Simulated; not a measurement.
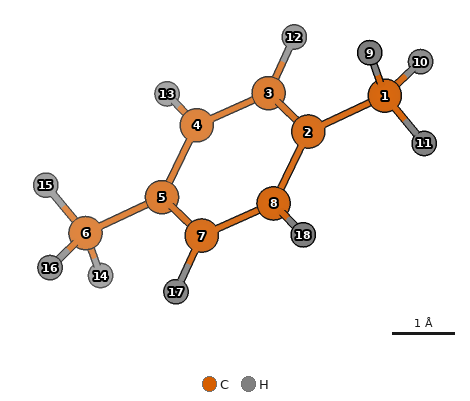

**Figure 1.** The structure as given in the input (ball-and-stick view, seen at a tilt; atoms are numbered from 1 in the order of the input). Bond lengths as drawn: C–C 1.39 to 1.50 Å and C–H 1.09 Å.

# C$_{8}$H$_{10}$: single-point calculation

The run: single-point calculation of C$_{8}$H$_{10}$, SMILES Cc1ccc(C)cc1. Method and program: RKS PBE0-D4/def2-TZVPP.

The geometry comes from this level: PBE0-D4/def2-TZVP.

The program's output:
```
Functional definition: PBE0
  name "PBE0"
  cite "Adamo & Barone, J. Chem. Phys. 110, 6158 (1999) doi:10.1063/1.478522"
  cite "Perdew, Burke & Ernzerhof, Phys. Rev. Lett. 77, 3865 (1996) doi:10.1103/PhysRevLett.77.3865"
  parent pbe
  parameter a = 0.25
  parameter kappa = 0.804
  parameter beta = 0.06672455060314922
  exchange = (1 - a)*pbe_x(kappa = kappa, mu = beta*pi^2/3) + a*exact_x
  correlation = pbe_c(beta = beta)
2030 factors; their error is unknown
mean field evaluation 1: about -8438.7181 eV, gradient 7.4e1 eV
mean field evaluation 2: about -8435.8773 eV, gradient 8.0e1 eV
mean field evaluation 4: about -8452.1688 eV, gradient 4.2e0 eV
mean field evaluation 8: about -8452.1997 eV, gradient 5.5e-2 eV
mean field evaluation 16: about -8452.1908 eV, gradient 3.3e-5 eV
mean field -8452.19081955 eV, -310.6122835176 hartree, gradient 3.3e-5 eV, S^2 0.000000; 0 other end points of the search recorded, 0 dependent functions left out
reference -8452.19085900 eV, -310.6122849674 hartree; 29, 29 occupied and 359, 359 virtual orbitals, 2030 factors
Total energy: -8452.58765765 eV, -310.6268670489 hartree
```

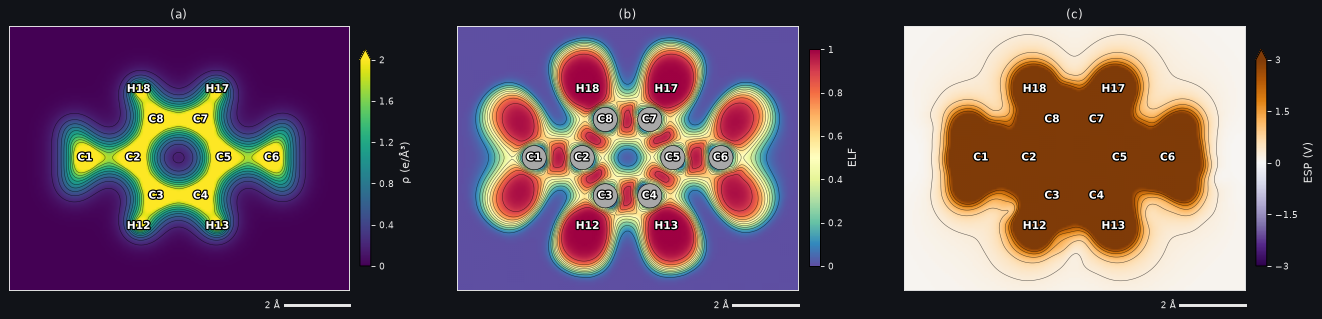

**Figure 2.** (a) total electron density; (b) electron localisation function; (c) molecular electrostatic potential on the plane of atoms C3, C4 and H13. Grey discs, where drawn, cover atomic cores. C–H (1.09 Å): ρ is about 2 e/Å³ halfway; the ELF climbs to about 1 towards the hydrogen, as it does in any bond to H (a covalent bond by its length). C–C (1.50 Å): ρ is about 1.8 e/Å³ halfway; the ELF peaks at about 0.95 between the atoms, as expected for localised, shared-pair bonding. The potential has no marked negative region in this plane.

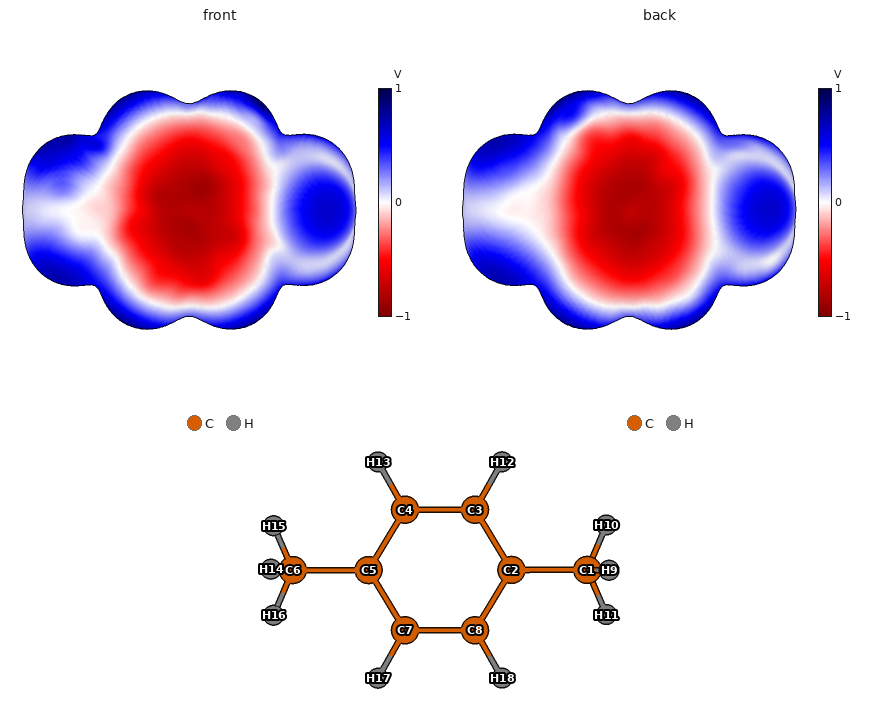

**Figure 3.** The electrostatic potential painted on the density surface at 0.002 e/bohr³, seen face on and from behind; red is negative and blue positive. The bare structure is drawn below in the same view.

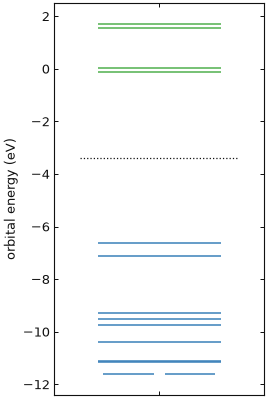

**Figure 4.** Orbital energies near the frontier; the dotted line parts filled from empty levels, and levels within 0.02 eV of each other stand side by side. Highest filled −6.64 eV, lowest empty −0.11 eV, 6.53 eV apart.

This output came from the following input.

The input:
```yaml
crystal:
  periodic: [false, false, false]
  atoms:
    - {symbol: C, position_ang: [1.643478, -2.306595, -0.671220]}
    - {symbol: C, position_ang: [0.790102, -1.120485, -0.340011]}
    - {symbol: C, position_ang: [1.205156, 0.171961, -0.643703]}
    - {symbol: C, position_ang: [0.431140, 1.270997, -0.308276]}
    - {symbol: C, position_ang: [-0.790260, 1.120342, 0.340112]}
    - {symbol: C, position_ang: [-1.643446, 2.306626, 0.671188]}
    - {symbol: C, position_ang: [-1.205282, -0.172013, 0.643784]}
    - {symbol: C, position_ang: [-0.431209, -1.271126, 0.308337]}
    - {symbol: H, position_ang: [2.328920, -2.539438, 0.149942]}
    - {symbol: H, position_ang: [2.250571, -2.124254, -1.560061]}
    - {symbol: H, position_ang: [1.036318, -3.196010, -0.850458]}
    - {symbol: H, position_ang: [2.153247, 0.321398, -1.151043]}
    - {symbol: H, position_ang: [0.782647, 2.267577, -0.557040]}
    - {symbol: H, position_ang: [-2.321016, 2.546383, -0.154505]}
    - {symbol: H, position_ang: [-1.035606, 3.193382, 0.861155]}
    - {symbol: H, position_ang: [-2.258671, 2.120406, 1.553575]}
    - {symbol: H, position_ang: [-2.153360, -0.321452, 1.151135]}
    - {symbol: H, position_ang: [-0.782729, -2.267700, 0.557079]}
basis:
  gaussian: {orbitals: def2-TZVPP}
hamiltonian: {xc: pbe0, dispersion: d4}
output: {orbitals: {seedname: orbitals}}
```

Launched with:
```bash
dft run in.yaml --threads 2 --pin off --events-out ev --progress --plain --max-ram 32768MiB --backend cuda --devices 0, --max-vram 18GiB
```

Key numbers:

| quantity | value |
| --- | --- |
| outcome | converged |
| total energy | −8452.5877 eV |
| mean-field energy | −8452.1909 eV |
| dispersion energy | −0.3968 eV |
| SCF solution under orbital rotations | stable |
| HOMO | −6.64 eV |
| LUMO | −0.11 eV |
| hardware | 2 CPU threads and a GPU, shared host |
| wall time | 10 s (CPU time 4 s; the host was busy) |
| peak memory | 0.89 GiB |

Hardware: one NVIDIA H100 GPU, with 2 threads of AMD EPYC 7R13. The machine and GPU were shared, and the program was a development build.
